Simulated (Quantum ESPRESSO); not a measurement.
# Band structure of RbCl

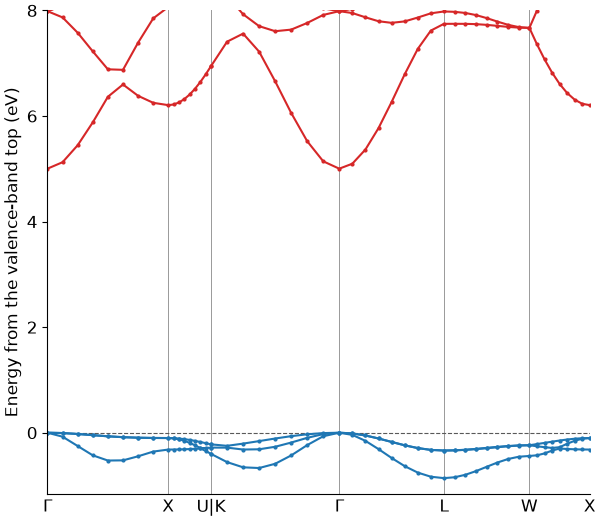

RbCl (space group Fm3̄m, No. 225), with a = 6.579 Å. The bands below were taken from a PBE calculation by Quantum ESPRESSO (a plane-wave cutoff of 680 eV). Dots are the computed points. Zero is the top of the valence band.

Both band edges lie at Γ on this path. The smallest gap on the path, 5.00 eV, is a vertical one to within 0.01 eV. The top valence bands (3 of them) reach down to −0.9 eV. PBE as a rule gives too small a gap, so the measured one is probably larger.

Wall times in the study that this comes from, which may hold more runs than are used here (Quantum ESPRESSO's pw.x, PBE, RbCl, 2 atoms, cutoff 50 Ry), all on 4 MPI ranks of Arm Neoverse V1, shared host:

| run | k-mesh | wall time |
| --- | --- | --- |
| SCF | 6×6×6 | 3.6 s |
| bands at fixed density | – | 4.2 s |

Each time is that of one step. Some steps read the files of earlier runs, which need not all be listed here.

[This study's Quantum ESPRESSO runs used version 7.5.]
